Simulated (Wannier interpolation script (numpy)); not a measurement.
# Spin Hall conductivity of Au by two programs

Gold (Au), cubic, space group Fm3̄m (No. 225), a = 4.070 Å. The same cell went through two programs with PBEsol and spin–orbit coupling: the unnamed code with soft PAW potentials and a cutoff of 420 eV, Quantum ESPRESSO with norm-conserving potentials and 884 eV. Both sets of Wannier functions (6 × 6 × 6 k-points) were summed by one script, so the plot compares the states and their Wannier functions, not the sum. In σ^z_xy the upper letter is the direction of the spin, the lower ones those of current and field. The unit, (ħ/e) S/cm, gives half the numbers of ħ/2e.

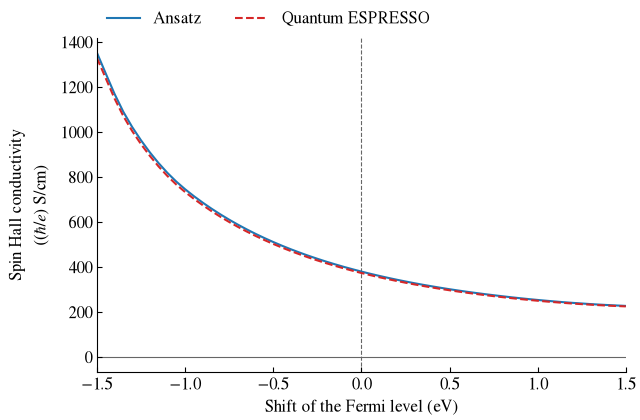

At the Fermi level the spin Hall conductivity σ^z_xy is 379 with the unnamed code and 373 (ħ/e) S/cm with Quantum ESPRESSO. Over the range shown the curves lie at most 23 (ħ/e) S/cm apart, at −1.50 eV, or 2 % of the largest value. Impurity scattering (skew scattering, side jump) isn't included.

Values given without a source come from calculations.

Measured cost of this study's runs, whether or not they are used above (PBEsol, spin-orbit, Au, 1 atom), on shared hosts:

| program | run | k-mesh | cutoff | hardware | wall time |
| --- | --- | --- | --- | --- | --- |
| Wannier interpolation script | sums over meshes up to 132×132×132 | 6×6×6 | 420 eV | 4 threads of Arm Neoverse V2 | 26 s |
| Quantum ESPRESSO's pw.x | SCF | 9×9×9 | 884.4 eV | 4 MPI ranks of Arm Neoverse V2 | 7.3 s |
| Quantum ESPRESSO's pw.x | states at fixed density | 6×6×6 | 884.4 eV | 4 MPI ranks of Arm Neoverse V2 | 50 s |
| Wannier interpolation script | sums over meshes up to 132×132×132 | 6×6×6 | 884.4 eV | 4 threads of Arm Neoverse V2 | 23 s |

Each time is that of one step. Some steps read the files of earlier runs, which need not all be listed here.
